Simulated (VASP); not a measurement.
**Run report: In, geometry relaxation (part 1 of 3)**

- system: In (I4/mmm, 1 atom in the cell)
- method: Kohn-Sham DFT of a periodic cell, r2SCAN with rVV10, VASP PAW PBE potentials, recommended, no spin polarisation (VASP 6.6.1)

The structure derives from a Materials Project entry.

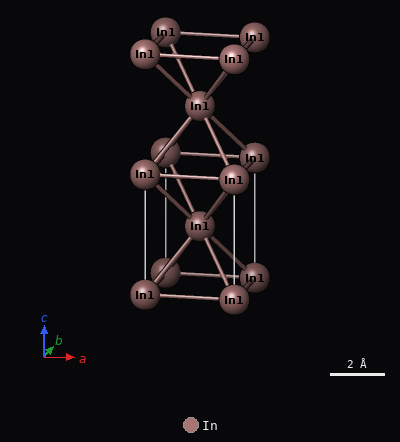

Fig. 1: The starting structure (ball-and-stick view of the cell 2 times as large as that of the calculation, set on its symmetry axes, repeated 1 × 1 × 2, seen slightly off an axis; atoms are numbered from 1 in the order of the input). Near neighbours in the crystal (not all of them lie inside the picture): In has 12 In at 3.32 to 3.39 Å.

## INCAR
```
SYSTEM = In
ALGO = Normal ; BPARAM = 11.95
CPARAM = 0.0093 ; EDIFF = 1E-7
EDIFFG = -0.005 ; ENCUT = 600
IBRION = 2 ; ISIF = 3
ISMEAR = 0 ; IVDW_NL = 2
LASPH = .True. ; LCHARG = .False.
LMIXTAU = .True. ; LREAL = .False.
LUSE_VDW = .True. ; LWAVE = .False.
METAGGA = R2SCAN ; NELM = 80
NSW = 90 ; PREC = Accurate
SIGMA = 0.1
```

## KPOINTS
```
k-points
0
Gamma
  18 18 18
  0 0 0
```

## POSCAR
```
In
1.0
   -1.6947072700      1.6947072700      2.2973723900
    1.6947072700     -1.6947072700      2.2973723900
    1.6947072700      1.6947072700     -2.2973723900
In
1
Direct
    0.0000000000      0.0000000000      0.0000000000
```

Launch command:
```bash
cat potpaw_PBE.64/In_d/POTCAR > POTCAR
mpirun -np 1 vasp_std > vasp.out
```

## OSZICAR
```
N       E                     dE             d eps       ncg     rms          rms(c)
DAV:   1     0.543144432662E+02    0.54314E+02   -0.71952E+03  9626   0.185E+03
DAV:   2    -0.216715094661E+02   -0.75986E+02   -0.74845E+02  9724   0.307E+02
DAV:   3    -0.246514651704E+02   -0.29800E+01   -0.29666E+01 11114   0.694E+01
DAV:   4    -0.247209051104E+02   -0.69440E-01   -0.69406E-01 12480   0.106E+01
DAV:   5    -0.247240297301E+02   -0.31246E-02   -0.31245E-02 11976   0.182E+00    0.362E+00
DAV:   6    -0.220792258360E+02    0.26448E+01   -0.16135E+00 10682   0.322E+01    0.141E+00
DAV:   7    -0.221973176281E+02   -0.11809E+00   -0.17467E-01  9910   0.910E+00    0.121E+00
DAV:   8    -0.221731496283E+02    0.24168E-01   -0.11134E-01  9806   0.348E+00    0.268E-01
DAV:   9    -0.222158605185E+02   -0.42711E-01   -0.31923E-02  9772   0.191E+00    0.211E-01
DAV:  10    -0.222103923377E+02    0.54682E-02   -0.23512E-03 10554   0.682E-01    0.157E-01
DAV:  11    -0.222170352426E+02   -0.66429E-02   -0.53334E-03  9912   0.111E+00    0.295E-01
DAV:  12    -0.222187593078E+02   -0.17241E-02   -0.22616E-03 10258   0.850E-01    0.235E-02
DAV:  13    -0.222189143800E+02   -0.15507E-03   -0.90354E-05 10280   0.105E-01    0.216E-02
DAV:  14    -0.222189195411E+02   -0.51611E-05   -0.45440E-06 12608   0.149E-02    0.246E-02
DAV:  15    -0.222189430343E+02   -0.23493E-04   -0.49769E-06  9872   0.253E-02    0.128E-02
DAV:  16    -0.222189590558E+02   -0.16021E-04   -0.51404E-05 10112   0.124E-01    0.542E-03
DAV:  17    -0.222189580934E+02    0.96246E-06   -0.16455E-06 10684   0.131E-02    0.118E-02
DAV:  18    -0.222189600157E+02   -0.19224E-05   -0.23932E-07  9930   0.516E-03    0.127E-02
DAV:  19    -0.222189672763E+02   -0.72606E-05   -0.49537E-06  9866   0.209E-02    0.567E-03
DAV:  20    -0.222189671341E+02    0.14219E-06   -0.10480E-07 10208   0.426E-03    0.359E-03
DAV:  21    -0.222189672593E+02   -0.12518E-06   -0.83437E-09  5094   0.101E-03    0.354E-03
DAV:  22    -0.222189672899E+02   -0.30578E-07   -0.17601E-07 10094   0.474E-03
   1 F= -.22218967E+02 E0= -.22218039E+02  d E =-.222190E+02
       N       E                     dE             d eps       ncg     rms          rms(c)
DAV:   1    -0.223072815758E+02   -0.88314E-01   -0.22166E+00 10968   0.345E+01    0.201E+00
DAV:   2    -0.222263532944E+02    0.80928E-01   -0.17911E-01 10976   0.105E+01    0.629E-01
DAV:   3    -0.222187219768E+02    0.76313E-02   -0.29762E-02 12998   0.388E+00    0.397E-01
DAV:   4    -0.222195531173E+02   -0.83114E-03   -0.52119E-03  9652   0.105E+00    0.216E-01
DAV:   5    -0.222182341844E+02    0.13189E-02   -0.45393E-03  9756   0.113E+00    0.711E-02
DAV:   6    -0.222208681992E+02   -0.26340E-02   -0.23647E-03 10018   0.783E-01    0.380E-02
DAV:   7    -0.222208773463E+02   -0.91470E-05   -0.87646E-05 10116   0.112E-01    0.399E-02
DAV:   8    -0.222209505260E+02   -0.73180E-04   -0.56264E-05  9840   0.840E-02    0.778E-03
DAV:   9    -0.222209534596E+02   -0.29336E-05   -0.65649E-06  9806   0.390E-02    0.834E-03
DAV:  10    -0.222209546449E+02   -0.11853E-05   -0.34947E-07 11114   0.714E-03    0.558E-03
DAV:  11    -0.222209526288E+02    0.20161E-05   -0.36483E-07  9704   0.116E-02    0.992E-04
DAV:  12    -0.222209544385E+02   -0.18096E-05   -0.13541E-07  9706   0.703E-03    0.190E-04
DAV:  13    -0.222209541521E+02    0.28635E-06   -0.31491E-09  4940   0.824E-04    0.248E-04
DAV:  14    -0.222209542134E+02   -0.61244E-07   -0.75744E-10  4942   0.522E-04
   2 F= -.22220954E+02 E0= -.22220066E+02  d E =-.198692E-02
       N       E                     dE             d eps       ncg     rms          rms(c)
DAV:   1    -0.222210618399E+02   -0.10769E-03   -0.27798E-03 10986   0.126E+00    0.668E-02
DAV:   2    -0.222209651164E+02    0.96723E-04   -0.20897E-04 11010   0.352E-01    0.224E-02
DAV:   3    -0.222209553377E+02    0.97787E-05   -0.39984E-05 13082   0.143E-01    0.125E-02
DAV:   4    -0.222209565449E+02   -0.12072E-05   -0.36805E-06  9638   0.260E-02    0.886E-03
DAV:   5    -0.222209538947E+02    0.26503E-05   -0.38674E-06  9880   0.345E-02    0.306E-03
DAV:   6    -0.222209561343E+02   -0.22396E-05   -0.34995E-06 10080   0.319E-02    0.136E-03
DAV:   7    -0.222209564806E+02   -0.34634E-06   -0.43919E-08  6138   0.261E-03    0.111E-03
DAV:   8    -0.222209564576E+02    0.23038E-07   -0.38701E-08  5000   0.164E-03
   3 F= -.22220956E+02 E0= -.22220067E+02  d E =-.198917E-02
       N       E                     dE             d eps       ncg     rms          rms(c)
DAV:   1    -0.222211315392E+02   -0.17506E-03   -0.59205E-03 10842   0.882E-01    0.688E-02
DAV:   2    -0.222210324339E+02    0.99105E-04   -0.17191E-04 13854   0.265E-01    0.453E-02
DAV:   3    -0.222209870235E+02    0.45410E-04   -0.58956E-05 11570   0.262E-01    0.123E-02
DAV:   4    -0.222209969806E+02   -0.99571E-05   -0.17875E-05  9850   0.485E-02    0.122E-02
DAV:   5    -0.222209964360E+02    0.54458E-06   -0.20362E-06 10058   0.195E-02    0.108E-02
DAV:   6    -0.222209961612E+02    0.27478E-06   -0.26757E-06  9646   0.202E-02    0.106E-03
DAV:   7    -0.222209971325E+02   -0.97120E-06   -0.11808E-06  9654   0.136E-02    0.718E-04
DAV:   8    -0.222209971148E+02    0.17631E-07   -0.24186E-08  5254   0.170E-03
   4 F= -.22220997E+02 E0= -.22220112E+02  d E =-.406573E-04
       N       E                     dE             d eps       ncg     rms          rms(c)
DAV:   1    -0.222223340802E+02   -0.13369E-02   -0.53168E-02 10836   0.264E+00    0.206E-01
DAV:   2    -0.222214416893E+02    0.89239E-03   -0.15449E-03 13738   0.785E-01    0.136E-01
DAV:   3    -0.222210308474E+02    0.41084E-03   -0.53409E-04 11596   0.778E-01    0.372E-02
DAV:   4    -0.222211205273E+02   -0.89680E-04   -0.16042E-04  9826   0.145E-01    0.367E-02
DAV:   5    -0.222211159392E+02    0.45881E-05   -0.17880E-05 10044   0.578E-02    0.323E-02
DAV:   6    -0.222211144762E+02    0.14630E-05   -0.22715E-05  9632   0.586E-02    0.281E-03
DAV:   7    -0.222211221197E+02   -0.76435E-05   -0.10370E-05  9634   0.405E-02    0.207E-03
DAV:   8    -0.222211221087E+02    0.11019E-07   -0.32832E-07 10124   0.609E-03
   5 F= -.22221122E+02 E0= -.22220245E+02  d E =-.165651E-03
       N       E                     dE             d eps       ncg     rms          rms(c)
DAV:   1    -0.222262637031E+02   -0.51416E-02   -0.21168E-01 10826   0.527E+00    0.410E-01
DAV:   2    -0.222226787486E+02    0.35850E-02   -0.61257E-03 13716   0.152E+00    0.271E-01
DAV:   3    -0.222210364662E+02    0.16423E-02   -0.21635E-03 11656   0.153E+00    0.756E-02
DAV:   4    -0.222213888413E+02   -0.35238E-03   -0.62629E-04  9822   0.288E-01    0.743E-02
DAV:   5    -0.222213719915E+02    0.16850E-04   -0.64237E-05 10130   0.109E-01    0.662E-02
DAV:   6    -0.222213671641E+02    0.48274E-05   -0.82826E-05  9624   0.111E-01    0.501E-03
DAV:   7    -0.222213939962E+02   -0.26832E-04   -0.42907E-05  9622   0.828E-02    0.493E-03
DAV:   8    -0.222213946703E+02   -0.67411E-06   -0.18926E-06  9842   0.154E-02    0.243E-03
DAV:   9    -0.222213946759E+02   -0.56189E-08   -0.91413E-08  7498   0.282E-03
   6 F= -.22221395E+02 E0= -.22220488E+02  d E =-.438218E-03
       N       E                     dE             d eps       ncg     rms          rms(c)
DAV:   1    -0.222411990674E+02   -0.19804E-01   -0.83886E-01 10822   0.105E+01    0.814E-01
DAV:   2    -0.222267717496E+02    0.14427E-01   -0.24080E-02 13192   0.275E+00    0.539E-01
DAV:   3    -0.222202168387E+02    0.65549E-02   -0.87677E-03 11746   0.290E+00    0.155E-01
DAV:   4    -0.222215728143E+02   -0.13560E-02   -0.23990E-03  9830   0.564E-01    0.150E-01
DAV:   5    -0.222215221564E+02    0.50658E-04   -0.20808E-04 10396   0.191E-01    0.140E-01
DAV:   6    -0.222215025529E+02    0.19604E-04   -0.26354E-04  9634   0.196E-01    0.114E-02
DAV:   7    -0.222215849394E+02   -0.82386E-04   -0.17467E-04  9614   0.170E-01    0.153E-02
DAV:   8    -0.222215931724E+02   -0.82330E-05   -0.13204E-05  9678   0.429E-02    0.624E-03
DAV:   9    -0.222215935187E+02   -0.34636E-06   -0.72814E-07 14904   0.618E-03    0.746E-03
DAV:  10    -0.222215938657E+02   -0.34702E-06   -0.14666E-07  9650   0.725E-03    0.157E-02
DAV:  11    -0.222215932768E+02    0.58893E-06   -0.30334E-07  9636   0.893E-03    0.212E-02
DAV:  12    -0.222215939867E+02   -0.70994E-06   -0.15688E-07  9608   0.786E-03    0.265E-02
DAV:  13    -0.222215942736E+02   -0.28686E-06   -0.32739E-08  4818   0.456E-03    0.528E-03
DAV:  14    -0.222215942195E+02    0.54110E-07   -0.17614E-08  4812   0.272E-03
   7 F= -.22221594E+02 E0= -.22220493E+02  d E =-.637762E-03
       N       E                     dE             d eps       ncg     rms          rms(c)
DAV:   1    -0.222216625885E+02   -0.68315E-04   -0.28721E-03 10834   0.604E-01    0.475E-02
DAV:   2    -0.222216132764E+02    0.49312E-04   -0.79828E-05 13812   0.179E-01    0.312E-02
DAV:   3    -0.222215906986E+02    0.22578E-04   -0.29000E-05 11410   0.186E-01    0.880E-03
DAV:   4    -0.222215956853E+02   -0.49866E-05   -0.85925E-06  9832   0.340E-02    0.893E-03
DAV:   5    -0.222215956347E+02    0.50571E-07   -0.60486E-07 11224   0.970E-03
   8 F= -.22221596E+02 E0= -.22220500E+02  d E =-.639177E-03
```

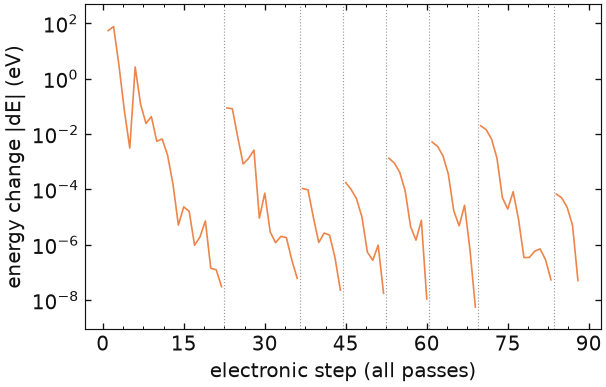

Fig. 2: Convergence of the self-consistent field: energy change |dE| against the electronic step. Each stretch between dotted lines is the SCF of one geometry step of a relaxation. The 8 ionic steps take 5 to 22 electronic steps each. The density is held fixed in the first few steps, and dE rises again when its update begins.

## Parts of OUTCAR
```
SYSTEM = In
   BPARAM = 11.95
   EDIFF = 1E-7
   EDIFFG = -0.005
   ENCUT = 600
   IBRION = 2
   ISIF = 3
   ISMEAR = 0
   IVDW_NL = 2
   LASPH = .True.
   LREAL = .False.
   METAGGA = R2SCAN
   NELM = 80
   NSW = 90
   PREC = Accurate

 ion  position               nearest neighbor table
   1  0.000  0.000  0.000-

  LATTYP: Found a body centered tetragonal cell.
 ALAT       =     3.3894145400
 C/A-ratio  =     1.3556160587

  Lattice vectors:

 A1 = (  -1.6947072700,   1.6947072700,   2.2973723900)
 A2 = (   1.6947072700,  -1.6947072700,   2.2973723900)
 A3 = (   1.6947072700,   1.6947072700,  -2.2973723900)

Analysis of symmetry for initial positions (statically):
=====================================================================
 Subroutine PRICEL returns:
 Original cell was already a primitive cell.

 Routine SETGRP: Setting up the symmetry group for a
 body centered tetragonal supercell.

 Subroutine GETGRP returns: Found 16 space group operations
 (whereof 16 operations were pure point group operations)
 out of a pool of 16 trial point group operations.

The static configuration has the point symmetry D_4h.

Analysis of symmetry for dynamics (positions and initial velocities):
=====================================================================
 Subroutine PRICEL returns:
 Original cell was already a primitive cell.

 Routine SETGRP: Setting up the symmetry group for a
 body centered tetragonal supercell.

 Subroutine GETGRP returns: Found 16 space group operations
 (whereof 16 operations were pure point group operations)
 out of a pool of 16 trial point group operations.

The dynamic configuration has the point symmetry D_4h.

 Subroutine INISYM returns: Found 16 space group operations
 (whereof 16 operations are pure point group operations),
 and found     1 'primitive' translations

----------------------------------------------------------------------------------------

                                     Primitive cell

  volume of cell :      26.3925

  direct lattice vectors                    reciprocal lattice vectors
    -1.694707270  1.694707270  2.297372390     0.000000000  0.295036204  0.217639945
     1.694707270 -1.694707270  2.297372390     0.295036204  0.000000000  0.217639945
     1.694707270  1.694707270 -2.297372390     0.295036204  0.295036204  0.000000000

  length of vectors
     3.319937554  3.319937554  3.319937554     0.366624477  0.366624477  0.417244201

  position of ions in fractional coordinates (direct lattice)
     0.000000000  0.000000000  0.000000000

  ion indices of the primitive-cell ions
   primitive index   ion index
                 1           1

----------------------------------------------------------------------------------------

 KPOINTS: k-points

Automatic generation of k-mesh.
 Grid dimensions read from file:
 generate k-points for:   18   18   18

 Generating k-lattice:

  Cartesian coordinates                     Fractional coordinates (reciprocal lattice)
     0.000000000  0.016390900  0.012091108     0.055555556 -0.000000000  0.000000000
     0.016390900  0.000000000  0.012091108    -0.000000000  0.055555556  0.000000000
     0.016390900  0.016390900  0.000000000     0.000000000  0.000000000  0.055555556

  Length of vectors
     0.020368027  0.020368027  0.023180233

  Shift w.r.t. Gamma in fractional coordinates (k-lattice)
     0.000000000  0.000000000  0.000000000

 Subroutine IBZKPT returns following result:
 ===========================================

 Found    480 irreducible k-points:

 Following reciprocal coordinates:
            Coordinates               Weight
  0.000000  0.000000  0.000000      1.000000
  0.055556  0.000000  0.000000      8.000000
  0.111111  0.000000  0.000000      8.000000
  0.166667  0.000000  0.000000      8.000000
  0.222222  0.000000 -0.000000      8.000000
  0.277778  0.000000  0.000000      8.000000
  0.333333  0.000000  0.000000      8.000000
  0.388889  0.000000 -0.000000      8.000000
  0.444444  0.000000 -0.000000      8.000000
  0.500000  0.000000  0.000000      4.000000
  0.055556  0.055556  0.000000      8.000000
  0.111111  0.055556 -0.000000     16.000000
  0.166667  0.055556 -0.000000     16.000000
  0.222222  0.055556  0.000000     16.000000
  0.277778  0.055556  0.000000     16.000000
  0.333333  0.055556  0.000000     16.000000
  0.388889  0.055556 -0.000000     16.000000
  0.444444  0.055556  0.000000     16.000000
  0.500000  0.055556  0.000000     16.000000
 -0.444444  0.055556  0.000000     16.000000
 -0.388889  0.055556  0.000000     16.000000
 -0.333333  0.055556  0.000000     16.000000
 -0.277778  0.055556  0.000000     16.000000
 -0.222222  0.055556  0.000000     16.000000
 [... further k-points ...]
   k-points           NKPTS =    480   k-points in BZ     NKDIM =    480   number of bands    NBANDS=     10
   number of dos      NEDOS =    301   number of ions     NIONS =      1
   total plane-waves  NPLWV =  21952
   dimension x,y,z NGX =    28 NGY =   28 NGZ =   28
   dimension x,y,z NGXF=    56 NGYF=   56 NGZF=   56
   ions per type =               1
   NGX,Y,Z   is equivalent  to a cutoff of  14.02, 14.02, 14.02 a.u.
   NGXF,Y,Z  is equivalent  to a cutoff of  28.04, 28.04, 28.04 a.u.
 SYSTEM =  In
   PREC   = accura    normal or accurate (medium, high low for compatibility)
   ISTART =      0    job   : 0-new  1-cont  2-samecut
   ICHARG =      2    charge: 1-file 2-atom 10-const
   ISPIN  =      1    spin polarized calculation?
   LNONCOLLINEAR =      F non collinear calculations
   LSORBIT =      F    spin-orbit coupling
   LASPH  =      T    aspherical Exc in radial PAW
   ENCUT  =  600.0 eV  44.10 Ry    6.64 a.u.   6.63  6.63  6.63*2*pi/ulx,y,z
   NELM   =     80;   NELMIN=  2; NELMDL= -5     # of ELM steps
   EDIFF  = 0.1E-06   stopping-criterion for ELM
   LREAL  =      F    real-space projection
   EDIFFG = -.5E-02   stopping-criterion for IOM
   NSW    =     90    number of steps for IOM
   IBRION =      2    ionic relax: 0-MD 1-quasi-New 2-CG
   NFREE  =      1    steps in history (QN), initial steepest desc. (CG)
   ISIF   =      3    stress and relaxation
   ISYM   =      2    0-nonsym 1-usesym 2-fastsym
   POTIM  = 0.5000    time-step for ionic-motion
   TEBEG  =    0.0;   TEEND  =   0.0 temperature during run
   PSTRESS=    0.0 pullay stress
   NELECT =      13.0000    total number of electrons
   NUPDOWN=      -1.0000    fix difference up-down
   EMIN   =  10.00;   EMAX   =-10.00  energy-range for DOS
   EFERMI =   0.00;   METHOD = LEGACY
   ISMEAR =     0;   SIGMA  =   0.10  broadening in eV -4-tet -1-fermi 0-gaus
   EFERMI_NEDOS =   21; number of points for ismear=-14 and -15
   IALGO  =     38    algorithm
   IMIX   =      4    mixing-type and parameters
     AMIX     =   0.40;   BMIX     =  1.00
     AMIX_MAG =   1.60;   BMIX_MAG =  1.00
  volume/ion in A,a.u.               =      26.39       178.11
  Fermi-wavevector in a.u.,A,eV,Ry     =   1.292892  2.443212 22.743098  1.671571
  Thomas-Fermi vector in A             =   2.424572
   LORBIT       =      0    0 simple, 1 ext, 2 COOP (PROOUT), +10 PAW based schemes
   METAGGA = R2SCAN    functional components
   LHFCALC =     F    Hartree Fock is set to
   AEXX    =    0.0000 exact exchange contribution
   IVDW_NL    =     2    kernel type
   BPARAM     =11.9500
   IVDW    =     0    specifies the selected vdW correction
   LEPSILON=     F    determine dielectric tensor
   LRPA    =     F    only Hartree local field effects (RPA)
 conjugate gradient relaxation of ions
 non-spin polarized calculation
 Gauss-broadening in eV      SIGMA  =   0.10
  energy-cutoff  :      600.00
  volume of cell :       26.39
 maximum number of plane-waves:       909
   NGX = 13   NGY = 13   NGZ = 13

--------------------------------------- Ionic step        1  -------------------------------------------

 number of electron      13.0000005 magnetization

 Free energy of the ion-electron system (eV)
  ---------------------------------------------------
  ext. energy  EPLUGINS =         0.00000000
  ---------------------------------------------------
  free energy    TOTEN  =       -22.21896729 eV

  energy without entropy =      -22.21711005  energy(sigma->0) =      -22.21803867

------------------------ aborting loop because EDIFF is reached ----------------------------------------

  FORCE on cell =-STRESS in cart. coord.  units (eV):
  Direction    XX          YY          ZZ          XY          YZ          ZX
  --------------------------------------------------------------------------------------
  -------------------------------------------------------------------------------------
  Total       -0.1851285     -0.1851285     -0.1242996      0.0000000     -0.0000000      0.0000000
  in kB      -11.2383626    -11.2383626     -7.5457027      0.0000000     -0.0000000      0.0000000
  external PRESSURE =     -10.0074760 kB  Pullay stress =       0.0000000 kB

 VOLUME and BASIS-vectors are now :
```

Cost: the VASP run behind this needed 31 min of wall time on one MPI rank of Intel Xeon 6975P-C (Granite Rapids). The host was shared with other jobs, which can slow a run.
